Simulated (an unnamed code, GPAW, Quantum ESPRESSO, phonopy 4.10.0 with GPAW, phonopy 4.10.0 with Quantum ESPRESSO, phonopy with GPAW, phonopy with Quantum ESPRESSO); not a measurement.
# LiMg (Pm-3m): what a setting does to phonons from forces

Wanted: convergence of finite-displacement phonons of LiMg (Pm-3m).

Method: DFT LDA, plane waves, GBRV ultrasoft pseudopotentials (first level), in Quantum ESPRESSO 7.5.

## 1. Starting point

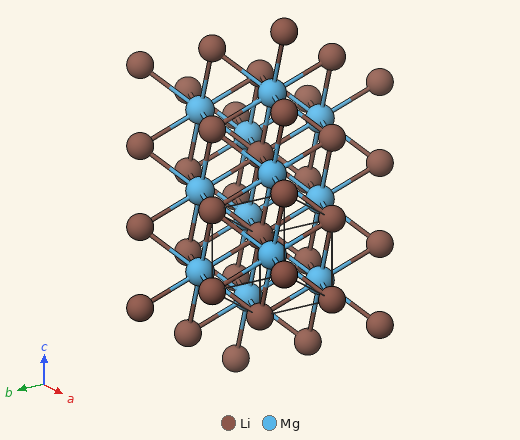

Start, viewed from a free direction; lithium brown, magnesium blue. 2×2×3 cells are drawn. Some periodic images of atoms are drawn too.

## 2. A probe with smearing

A cheap run with smearing and empty bands tells whether the crystal has a gap, which sets the smearing width and the k meshes later on.

This step: DFT LDA, scalar-relativistic, plane waves, PAW; PAW set soft_1 (unnamed code).

Contents of input.yaml:

```yaml
crystal:
  lattice:
    - [3.415326, 0.0, 0.0]
    - [0.0, 3.415326, 0.0]
    - [0.0, 0.0, 3.415326]
  atoms:
    - { symbol: Li, position: [0.0, 0.0, 0.0] }
    - { symbol: Mg, position: [0.5, 0.5, 0.5] }
kpoints:
  mp_grid: { grid: [6, 6, 6] }
hamiltonian:
  xc: lda
  pseudopotentials: { kind: paw, paw: { folder: soft_1 }, xc_functional: pbe }
scf:
  occupations: { method: gaussian, width: 0.1 }
output:
  forces: true
  stress: true
  eigenvalues: true
```

Launch:

```sh
$ dft run input.yaml --threads 2 --pin off --max-ram 5120MiB --backend cpu --events-out ev --progress --plain --runs-dir out
```

Numbers of over 12 decimals in the logs are rounded to 6 here.

Log:

```text
Engine: dft, aarch64-unknown-linux-gnu
Pseudopotentials: kind: paw
Pseudopotential: Li, paw, valence charge 3, recommended cutoff 420 eV (normal), soft_1/Li.paw
Pseudopotential: Mg, paw, valence charge 10, recommended cutoff 420 eV (normal), soft_1/Mg.paw
Functional definition: SPW92
  exchange = slater_x
  correlation = pw_c
Crystal: 2 atoms, lattice volume = 39.838 Å³
Basis set: ecut = 420 eV, 751 PW (Γ)
Bands: 11, of which v1, the nominal top of the filled ones, is band 7 counted from 1 (6 counted from 0)
Symmetry: 48 space group operations
Space group: Pm-3m (ITA 221), of the structure as read, at distance tolerance 3.4e-5 Å
k-points: 20 of 216
Non-local potential: Li, projectors of the file, l = 0: 3, l = 1: 2, l = 2: 1
Non-local potential: Mg, projectors of the file, l = 0: 3, l = 1: 2, l = 2: 1
PAW form: soft (Blöchl's): semilocal exchange-correlation on the pseudo side does not see the compensation charge
[...]
E_ewald      = -753.393395
  E_core_change = 0.150479  (= ΣΔE_core)
  E_smearing   = -0.007622  (= −TS)
  E_closure    = -0.000000  (closes the sum)
  Σ components = -2103.333056   (vs F -2103.333056, Δ=0.00e0)
--- Forces (eV/Å), atoms counted from 1 ---
  atom   1  Li    -0.00000000     0.00000000    -0.00000000
  atom   2  Mg     0.00000000    -0.00000000    -0.00000000
  max |Σ_I F_I| component: 6.72e-29 eV/Å
--- Stress (GPa, compression-positive) ---
       -1.267570      -0.000000       0.000000
       -0.000000      -1.267570       0.000000
        0.000000      -0.000000      -1.267570
  P = ⅓ Tr σ = -1.2676 GPa (-12.676 kbar)
--- Band table (eV; the first three rows and the last of 20) ---
  k-point 0: bands = [... 3 lower, -39.0087, -39.0087, -1.9710, 8.6339, 8.6339, 8.6339, 9.5685, 9.5685]
  k-point 1: bands = [... 3 lower, -39.0085, -39.0085, -1.6612, 5.8952, 8.9519, 8.9519, 9.9075, 12.3230]
  k-point 2: bands = [... 3 lower, -39.0082, -39.0082, -0.7621, 3.2421, 9.8891, 9.8891, 10.8878, 13.9437]
  k-point 19: bands = [... 3 lower, -39.0150, -39.0150, 5.9121, 5.9121, 5.9121, 6.2163, 6.2163, 6.2163]
[key lines of the parts left out:]
SCF converged after 6 iterations
Free energy (F): -2103.333056 eV
Fermi energy:    3.639957 eV
```

It took 0.46 s on 2 threads of Arm Neoverse V1, shared host; peak memory 0.24 GiB; 0.76 s of CPU time.

Worked out from the results:

| Quantity | Value |
| --- | --- |
| pressure | -1.268 GPa |
| volume per atom | 19.92 Å³ |
| gap on the k-mesh | 0 eV |

No gap opens on this mesh, so smearing is kept; the start stands at -1.3 GPa.

## 3. Relaxing the cell, Quantum ESPRESSO LDA

A level has its own equilibrium cell, which is sought here; levels that aren't relaxed below take the first one's cell. Plane waves with GBRV ultrasoft potentials: the basis doesn't move with the atoms and converges with the cutoff.

This step: DFT LDA, plane waves, GBRV ultrasoft pseudopotentials (Quantum ESPRESSO 7.5).

Contents of relax.py:

```python
import os
import numpy as np
from ase.io import read, write
from ase.calculators.espresso import Espresso, EspressoProfile
from ase.constraints import FixSymmetry
from ase.optimize import BFGS
from ase.filters import FrechetCellFilter

def calculator(label):
    return Espresso(profile=EspressoProfile(command='mpirun -n 2 pw.x -nk 2', pseudo_dir=os.path.abspath('pseudo')), directory=label,
                    pseudopotentials={'Li': 'Li.upf', 'Mg': 'Mg.upf'}, kpts=(12, 12, 12),
                    input_data=dict(ecutwfc=61.0, ecutrho=366.0, occupations='smearing', smearing='fd', degauss=0.00735, conv_thr=1e-10,
                                    mixing_beta=0.7, electron_maxstep=200, tprnfor=True, tstress=True))

atoms = read('POSCAR')
atoms.set_constraint(FixSymmetry(atoms, symprec=1e-3))
atoms.calc = calculator('relax')
opt = BFGS(FrechetCellFilter(atoms), trajectory='relax.traj')
if not opt.run(fmax=0.002, steps=80):
    raise RuntimeError('relaxation not converged')
print('cell', atoms.cell.cellpar().round(4), 'volume per atom', round(atoms.get_volume() / len(atoms), 4))
```

Contents of POSCAR:

```
Li Mg
 1.0000000000000000
     3.4153259999999999    0.0000000000000000    0.0000000000000000
     0.0000000000000000    3.4153259999999999    0.0000000000000000
     0.0000000000000000    0.0000000000000000    3.4153259999999999
 Li  Mg 
   1   1
Direct
  0.0000000000000000  0.0000000000000000  0.0000000000000000
  0.4999999999999999  0.4999999999999999  0.4999999999999999
```

Launch:

```sh
$ python relax.py
```

Log:

```text
[clock times left out]
Step          Energy          fmax
BFGS:    0    -1896.206869        0.165092
BFGS:    1    -1896.207990        0.153939
BFGS:    2    -1896.215281        0.002638
BFGS:    3    -1896.215285        0.000000
cell [ 3.3571  3.3571  3.3571 90.     90.     90.    ] volume per atom 18.9183
```

Step by step:

```
step  energy less that of the first step (eV)  volume (Å³)
   1                                   0.0000        39.84
   2                                  -0.0011        39.70
   3                                  -0.0084        37.81
   4                                  -0.0084        37.84
```

```csv
"conventional cell, symmetrised",before,after,change
a (Å),3.415,3.357,-1.7 %
b (Å),3.415,3.357,-1.7 %
c (Å),3.415,3.357,-1.7 %
volume (Å³/atom),19.92,18.92,-5.0 %
```

Final coordinates:

```
CELL_PARAMETERS angstrom
3.35715 0.00000 0.00000
0.00000 3.35715 0.00000
0.00000 0.00000 3.35715
ATOMIC_POSITIONS crystal
Li 0.00000 0.00000 0.00000
Mg 0.50000 0.50000 0.50000
```

Numbers from this step:

```
volume per atom : 18.92 Å³
```

The cutoff is raised for this step, since the stress converges more slowly than the forces and a low one would shrink the cell.

## 4. Displaced cells, Quantum ESPRESSO LDA (own cell)

At the zone centre all cells move alike, so single atoms of the unit cell are moved, by 0.02 Å along the few directions that symmetry leaves unlike. A plane-wave run of another program serves as the yardstick of the series.

Contents of forces.py:

```python
import os
import numpy as np
from ase.io import read, write
from ase.calculators.espresso import Espresso, EspressoProfile
from glob import glob

def calculator(label):
    return Espresso(profile=EspressoProfile(command='mpirun -n 2 pw.x -nk 2', pseudo_dir=os.path.abspath('pseudo')), directory=label,
                    pseudopotentials={'Li': 'Li.upf', 'Mg': 'Mg.upf'}, kpts=(12, 12, 12),
                    input_data=dict(ecutwfc=45.0, ecutrho=270.0, occupations='smearing', smearing='fd', degauss=0.00735, conv_thr=1e-10,
                                    mixing_beta=0.7, electron_maxstep=200, tprnfor=True, tstress=False))

forces = []
for name in sorted(glob('POSCAR-*')):
    atoms = read(name, format='vasp')
    atoms.calc = calculator(name.replace('POSCAR', 'disp'))
    forces.append(atoms.get_forces())
    print(name, 'energy', round(atoms.get_potential_energy(), 6), 'eV  largest force', round(float(abs(forces[-1]).max()), 5), 'eV/A', flush=True)
np.save('forces.npy', np.array(forces))
```

Contents of POSCAR:

```
Li Mg
 1.0000000000000000
     3.3571474000000001    0.0000000000000000    0.0000000000000000
     0.0000000000000000    3.3571474000000001    0.0000000000000000
     0.0000000000000000    0.0000000000000000    3.3571474000000001
 Li  Mg 
   1   1
Direct
  0.0000000000000000  0.0000000000000000  0.0000000000000000
  0.5000000000000000  0.5000000000000000  0.5000000000000000
```

Contents of displace.py:

```python
import phonopy
from phonopy.interface.calculator import read_crystal_structure, write_supercells_with_displacements

cell, info = read_crystal_structure('POSCAR', interface_mode='vasp')
ph = phonopy.Phonopy(cell, supercell_matrix=[1, 1, 1], primitive_matrix='P')
ph.generate_displacements(distance=0.02)
write_supercells_with_displacements('vasp', ph.supercell, ph.supercells_with_displacements)
ph.save('phonopy_disp.yaml')
print(len(ph.supercells_with_displacements), 'displaced supercells of', len(ph.supercell), 'atoms')
```

Launch:

```sh
$ python displace.py
$ python forces.py
```

Log:

```text
POSCAR-001 energy -1896.211739 eV  largest force 0.04366 eV/A
POSCAR-002 energy -1896.211707 eV  largest force 0.04363 eV/A
```

The largest force component is 0.044 eV/Å. The forces are taken at 45 Ry, well under the cutoff of the relaxation, so they carry a larger basis error.

## 5. Force constants by phonopy, Quantum ESPRESSO LDA (own cell)

Forces over shifts give the constants, symmetry fills in the rest, and the drift of the forces is removed so that the acoustic modes vanish at Γ.

Contents of phonons.py:

```python
import numpy as np
import phonopy

ph = phonopy.load('phonopy_disp.yaml', produce_fc=False, is_nac=False)
f = np.load('forces.npy')
ph.forces = f - f.mean(axis=1, keepdims=True)
ph.produce_force_constants()
ph.symmetrize_force_constants()
ph.run_qpoints([[0, 0, 0]])
print('THz', np.round(ph.qpoints.frequencies[0], 3))
ph.set_irreps([0, 0, 0], degeneracy_tolerance=0.05)
ph.show_irreps()
```

Launch:

```sh
$ python phonons.py
```

Log:

```text
THz [-0.    -0.     0.     9.939  9.939  9.939]

-------------------------------
  Irreducible representations
-------------------------------
q-point: [0. 0. 0.]
Point group: m-3m
Point group at q-point: m-3m

Original rotation matrices:

     1         2         3         4         5         6
 --------  --------  --------  --------  --------  --------
  1  0  0  -1  0  0   0 -1  0   0  1  0  -1  0  0   1  0  0
  0  1  0   0 -1  0   1  0  0  -1  0  0   0 -1  0   0  1  0
  0  0  1   0  0 -1   0  0  1   0  0 -1   0  0  1   0  0 -1

     7         8         9        10        11        12
 --------  --------  --------  --------  --------  --------
  0  1  0   0 -1  0   1  0  0  -1  0  0   0 -1  0   0  1  0
 -1  0  0   1  0  0   0 -1  0   0  1  0  -1  0  0   1  0  0
  0  0  1   0  0 -1   0  0 -1   0  0  1   0  0 -1   0  0  1

    13        14        15        16        17        18
 --------  --------  --------  --------  --------  --------
 -1  0  0   1  0  0   0  1  0   0 -1  0   0  0  1   0  0 -1
  0  1  0   0 -1  0   1  0  0  -1  0  0   1  0  0  -1  0  0
  0  0 -1   0  0  1   0  0 -1   0  0  1   0  1  0   0 -1  0

    19        20        21        22        23        24
 --------  --------  --------  --------  --------  --------
  0  0  1   0  0 -1   0  0  1   0  0 -1   0  0  1   0  0 -1
  0 -1  0   0  1  0  -1  0  0   1  0  0   0  1  0   0 -1  0
  1  0  0  -1  0  0   0 -1  0   0  1  0  -1  0  0   1  0  0

    25        26        27        28        29        30
 --------  --------  --------  --------  --------  --------
  0  0 -1   0  0  1   0  0 -1   0  0  1   0  0 -1   0  0  1
  1  0  0  -1  0  0   0 -1  0   0  1  0  -1  0  0   1  0  0
  0 -1  0   0  1  0  -1  0  0   1  0  0   0  1  0   0 -1  0

    31        32        33        34        35        36
 --------  --------  --------  --------  --------  --------
  0  0 -1   0  0  1   0  1  0   0 -1  0   1  0  0  -1  0  0
[...]
37        38        39        40        41        42
 --------  --------  --------  --------  --------  --------
[...]
43        44        45        46        47        48
 --------  --------  --------  --------  --------  --------
[...]
Transformation matrix:

 1.000  0.000  0.000
 0.000  1.000  0.000
 0.000  0.000  1.000

Rotation matrices after transformation matrix:

     E         i        C4        S4       C4^2       sgh
 --------  --------  --------  --------  --------  --------
[...]
C4        S4       C4^2       sgh       C2        sgd
 --------  --------  --------  --------  --------  --------
[...]
C4^2       sgh       C2        sgd       C3        S6
 --------  --------  --------  --------  --------  --------
[...]
C2        sgd       C3        S6        C4        S4
 --------  --------  --------  --------  --------  --------
[...]
C3        S6        C2        sgd       C3        S6
 --------  --------  --------  --------  --------  --------
[...]
C4        S4        C3        S6        C4        S4
 --------  --------  --------  --------  --------  --------
[...]
0  1  0   0 -1  0   0  0  1   0  0 -1   0  0  1   0  0 -1
  1  0  0  -1  0  0   1  0  0  -1  0  0   0 -1  0   0  1  0

    C3        S6        C2        sgd       C3        S6
 --------  --------  --------  --------  --------  --------
  0 -1  0   0  1  0  -1  0  0   1  0  0   0 -1  0   0  1  0
  0  0  1   0  0 -1   0  0  1   0  0 -1   0  0 -1   0  0  1
 -1  0  0   1  0  0   0  1  0   0 -1  0   1  0  0  -1  0  0

    C2        sgd       C3        S6        C4        S4
 --------  --------  --------  --------  --------  --------
 -1  0  0   1  0  0   0  1  0   0 -1  0   1  0  0  -1  0  0
  0  0 -1   0  0  1   0  0 -1   0  0  1   0  0 -1   0  0  1
  0 -1  0   0  1  0  -1  0  0   1  0  0   0  1  0   0 -1  0

Character table:

  1 (  -0.000): T1u
    ( 3,   0.0) ( 3, 180.0) ( 1,   0.0) ( 1, 180.0) ( 1, 180.0) ( 1,   0.0)
    ( 1,   0.0) ( 1, 180.0) ( 1, 180.0) ( 1,   0.0) ( 1, 180.0) ( 1,   0.0)
    ( 1, 180.0) ( 1,   0.0) ( 1, 180.0) ( 1,   0.0) ( 0,   0.0) ( 0,   0.0)
    ( 1, 180.0) ( 1,   0.0) ( 0,   0.0) ( 0,   0.0) ( 1,   0.0) ( 1, 180.0)
    ( 0,   0.0) ( 0,   0.0) ( 1, 180.0) ( 1,   0.0) ( 0,   0.0) ( 0,   0.0)
    ( 1,   0.0) ( 1, 180.0) ( 0,   0.0) ( 0,   0.0) ( 1,   0.0) ( 1, 180.0)
    ( 0,   0.0) ( 0,   0.0) ( 1, 180.0) ( 1,   0.0) ( 0,   0.0) ( 0,   0.0)
    ( 1, 180.0) ( 1,   0.0) ( 0,   0.0) ( 0,   0.0) ( 1,   0.0) ( 1, 180.0)

  4 (   9.939): T1u
    ( 3,   0.0) ( 3, 180.0) ( 1,   0.0) ( 1, 180.0) ( 1, 180.0) ( 1,   0.0)
    ( 1,   0.0) ( 1, 180.0) ( 1, 180.0) ( 1,   0.0) ( 1, 180.0) ( 1,   0.0)
    ( 1, 180.0) ( 1,   0.0) ( 1, 180.0) ( 1,   0.0) ( 0,   0.0) ( 0,   0.0)
    ( 1, 180.0) ( 1,   0.0) ( 0,   0.0) ( 0,   0.0) ( 1,   0.0) ( 1, 180.0)
    ( 0,   0.0) ( 0,   0.0) ( 1, 180.0) ( 1,   0.0) ( 0,   0.0) ( 0,   0.0)
    ( 1,   0.0) ( 1, 180.0) ( 0,   0.0) ( 0,   0.0) ( 1,   0.0) ( 1, 180.0)
    ( 0,   0.0) ( 0,   0.0) ( 1, 180.0) ( 1,   0.0) ( 0,   0.0) ( 0,   0.0)
    ( 1, 180.0) ( 1,   0.0) ( 0,   0.0) ( 0,   0.0) ( 1,   0.0) ( 1, 180.0)
```

Worked out from the results:

| Property | Result |
| --- | --- |
| highest optical zone-centre mode (no LO-TO term) | 331.5 cm⁻¹ |
| lowest optical zone-centre mode | 331.5 cm⁻¹ |

No LO-TO term; unit eigenvectors of the mass-weighted matrix. The modes at Γ (shares of kinetic energy by element, %):

```
mode  frequency (cm⁻¹)  symmetry  Li %  Mg %
   1               0.0       T1u    22    78
   2               0.0       T1u    22    78
   3               0.0       T1u    22    78
   4             331.5       T1u    78    22
   5             331.5       T1u    78    22
   6             331.5       T1u    78    22
```

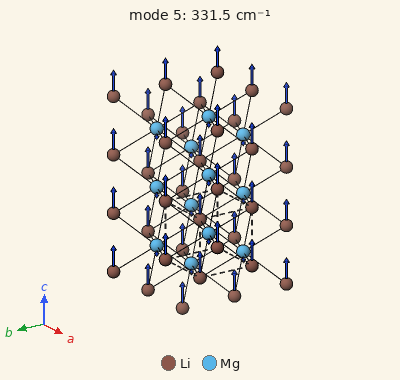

Displacement patterns of mode 5 at Γ; arrows are exaggerated. 2×2×3 cells are drawn. Some periodic images of atoms are drawn too.

The lowest optical mode at Γ lies at 332 cm⁻¹.

## 6. Displaced cells, cutoff 800 eV

The cutoff sets the plane-wave basis or, with atomic orbitals, the real-space grid on which the energy ripples as atoms move; second derivatives magnify both errors, so it is scanned. Plane waves don't move with the atoms and converge with the cutoff; the PAW setups add fixed atomic parts.

This step: DFT LDA, scalar-relativistic, plane waves, GPAW PAW setups (GPAW 26.7.0).

Contents of forces.py:

```python
import os
import numpy as np
from ase.io import read, write
from gpaw import GPAW, PW, FermiDirac
from glob import glob
from ase.parallel import parprint, world

def calculator(label):
    return GPAW(mode=PW(800), xc='LDA', kpts={'size': (12, 12, 12), 'gamma': True}, occupations=FermiDirac(0.1),
                convergence={'forces': 1e-4, 'density': 1e-7}, maxiter=200, txt=label + '.txt')

forces = []
for name in sorted(glob('POSCAR-*')):
    atoms = read(name, format='vasp')
    atoms.calc = calculator(name.replace('POSCAR', 'disp'))
    forces.append(atoms.get_forces())
    parprint(name, 'energy', round(atoms.get_potential_energy(), 6), 'eV  largest force', round(float(abs(forces[-1]).max()), 5), 'eV/A', flush=True)
if world.rank == 0:
    np.save('forces.npy', np.array(forces))
```

POSCAR is that of step 4.

displace.py is that of step 4.

Launch:

```sh
$ python displace.py
$ mpirun -n 2 gpaw python forces.py
```

Log:

```text
POSCAR-001 energy -4.078637 eV  largest force 0.04392 eV/A
POSCAR-002 energy -4.078637 eV  largest force 0.04392 eV/A
```

The largest force component is 0.044 eV/Å.

## 7. Force constants by phonopy, cutoff 800 eV

phonons.py is that of step 5.

Launch:

```sh
$ python phonons.py
```

Log:

```text
THz [0.   0.   0.   9.97 9.97 9.97]

-------------------------------
  Irreducible representations
-------------------------------
q-point: [0. 0. 0.]
Point group: m-3m
Point group at q-point: m-3m

Original rotation matrices:

     1         2         3         4         5         6
 --------  --------  --------  --------  --------  --------
  1  0  0  -1  0  0   0 -1  0   0  1  0  -1  0  0   1  0  0
  0  1  0   0 -1  0   1  0  0  -1  0  0   0 -1  0   0  1  0
  0  0  1   0  0 -1   0  0  1   0  0 -1   0  0  1   0  0 -1

     7         8         9        10        11        12
 --------  --------  --------  --------  --------  --------
[...]
13        14        15        16        17        18
 --------  --------  --------  --------  --------  --------
[...]
37        38        39        40        41        42
[...]
43        44        45        46        47        48
[...]
Transformation matrix:

 1.000  0.000  0.000
 0.000  1.000  0.000
 0.000  0.000  1.000

Rotation matrices after transformation matrix:

[...]
C4        S4       C4^2       sgh       C2        sgd
[...]
C4^2       sgh       C2        sgd       C3        S6
[...]
C2        sgd       C3        S6        C4        S4
[...]
C3        S6        C2        sgd       C3        S6
[...]
C4        S4        C3        S6        C4        S4
[...]
C3        S6        C2        sgd       C3        S6
 --------  --------  --------  --------  --------  --------
[...]
C2        sgd       C3        S6        C4        S4
 --------  --------  --------  --------  --------  --------
[...]
0  0 -1   0  0  1   0  0 -1   0  0  1   0  0 -1   0  0  1
  0 -1  0   0  1  0  -1  0  0   1  0  0   0  1  0   0 -1  0

Character table:

  1 (  -0.000): T1u
    ( 3,   0.0) ( 3, 180.0) ( 1,   0.0) ( 1, 180.0) ( 1, 180.0) ( 1,   0.0)
    ( 1,   0.0) ( 1, 180.0) ( 1, 180.0) ( 1,   0.0) ( 1, 180.0) ( 1,   0.0)
    ( 1, 180.0) ( 1,   0.0) ( 1, 180.0) ( 1,   0.0) ( 0,   0.0) ( 0,   0.0)
[...]
4 (   9.970): T1u
[...]
( 0,   0.0) ( 0,   0.0) ( 1, 180.0) ( 1,   0.0) ( 0,   0.0) ( 0,   0.0)
    ( 1, 180.0) ( 1,   0.0) ( 0,   0.0) ( 0,   0.0) ( 1,   0.0) ( 1, 180.0)
```

The highest optical mode goes from 331.5 cm⁻¹ in the first run to 332.6 cm⁻¹ in the same cell.

## 8. Side by side: Quantum ESPRESSO LDA GBRV ultrasoft 45 (own cell) and GPAW LDA 800

Modes are matched by rank at each shared wavevector, so modes of unlike symmetry can be paired where their order differs.

Numbers from this step:

| Item | Value |
| --- | --- |
| root-mean-square difference | 1.03 cm⁻¹ |
| largest difference | 1.03 cm⁻¹ |

Mode numbers are those of the first run; the acoustic modes at Γ are left out. Frequencies side by side, by row:

| q (reciprocal lattice) | mode | Quantum ESPRESSO LDA GBRV ultrasoft 45 (own cell) (cm⁻¹) | GPAW LDA 800 (cm⁻¹) |
| --- | --- | --- | --- |
| 0 0 0 | 4 | 331.5 | 332.6 |
| 0 0 0 | 5 | 331.5 | 332.6 |
| 0 0 0 | 6 | 331.5 | 332.6 |

The largest difference on the solved modes is 1.03 cm⁻¹, 0.31 % of the first level's highest frequency.

## 9. Forces on displaced atoms, cutoff 200 eV

Changes to forces.py since step 6:

```diff
@@ -8,3 +8,3 @@
 def calculator(label):
-    return GPAW(mode=PW(800), xc='LDA', kpts={'size': (12, 12, 12), 'gamma': True}, occupations=FermiDirac(0.1),
+    return GPAW(mode=PW(200), xc='LDA', kpts={'size': (12, 12, 12), 'gamma': True}, occupations=FermiDirac(0.1),
                 convergence={'forces': 1e-4, 'density': 1e-7}, maxiter=200, txt=label + '.txt')
```

POSCAR is that of step 6.

displace.py is that of step 6.

Launch:

```sh
$ python displace.py
$ mpirun -n 2 gpaw python forces.py
```

Log:

```text
POSCAR-001 energy -3.648765 eV  largest force 0.04423 eV/A
POSCAR-002 energy -3.648765 eV  largest force 0.04423 eV/A
```

The largest force component is 0.044 eV/Å.

(Continued in part 2 of 2.)

[Host names and launcher messages were left out of these logs when they were recorded.]

[Logs are printed without paths, hosts, clocks, repeated set-up lines and the standing remarks that a program may print on its own settings, such as how far it seeks lower states.]

[Hosts, paths, dates, database ids (printed as entryN), source tags and the programs' standing remarks are cut or masked in the printed files.]
